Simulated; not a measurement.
# BaS: the dielectric function

BaS (space group Fm3̄m, No. 225), a = 6.388 Å. The program computed the response with PBE, for independent particles, on a mesh of 6 × 6 × 6 k-points, with Gaussian lines of 0.25 eV full width.

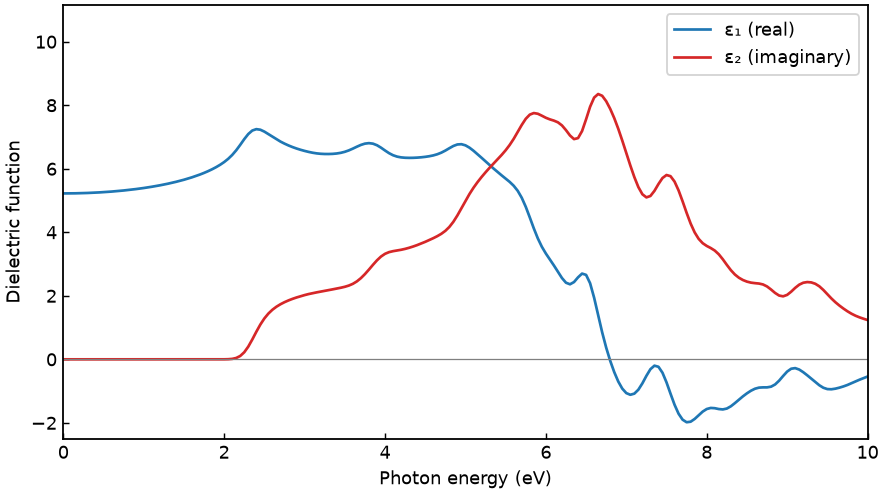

With the ions held still, the dielectric constant at zero frequency is 5.22; its root, 2.28, is the refractive index between the lattice vibrations and the gap. ε₂ is largest at 6.7 eV, where it reaches 8.35, with further clear peaks at 5.9 and 7.5 eV. ε₁ turns negative at 6.8 eV. The smallest vertical gap on the mesh is 2.31 eV.

Small bumps, above all near the onset, can be left over from the k-mesh. The attraction between electron and hole is left out; it would move strength to lower energies. Local fields are left out too. PBE as a rule gives too small a gap, so direct absorption probably starts at a higher energy in the real crystal.

The run (SCF and optical response, PBE, BaS, 2 atoms, k-mesh 6×6×6, cutoff 420 eV, dense mesh 6×6×6) took 3.2 s on 4 threads of Arm Neoverse V2, shared host.
